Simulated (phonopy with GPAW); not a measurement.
# YB₆: zone-centre modes as displacements

YB₆ in the cubic space group Pm3̄m; a = 4.038 Å. The arrows show how the atoms move in three of the vibrations at the zone centre; half a period later all arrows turn round. Modes computed with LDA in GPAW and phonopy by finite displacements in a 1 × 1 × 1 supercell.

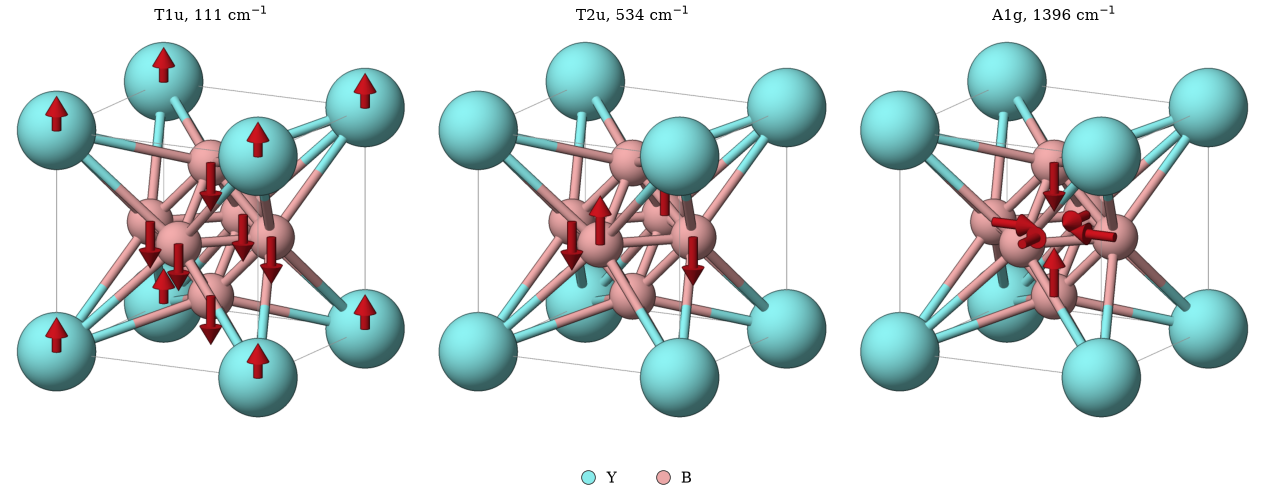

The T1u mode at 111 cm⁻¹ is threefold, so the motion can also point elsewhere; in it B has 58 % of the kinetic energy. The T2u mode at 534 cm⁻¹ is threefold, so the motion can also point elsewhere; in it the Y atom stays at rest and the B atoms move. The A1g mode at 1396 cm⁻¹: only B atoms move.

Cost of the run (GPAW, forces on displaced supercells, LDA, YB6, 7 atoms, k-mesh 10×10×10, supercell 1×1×1): 2 min of wall time on 4 MPI ranks of Intel Xeon Platinum 8559C (Emerald Rapids), shared host.
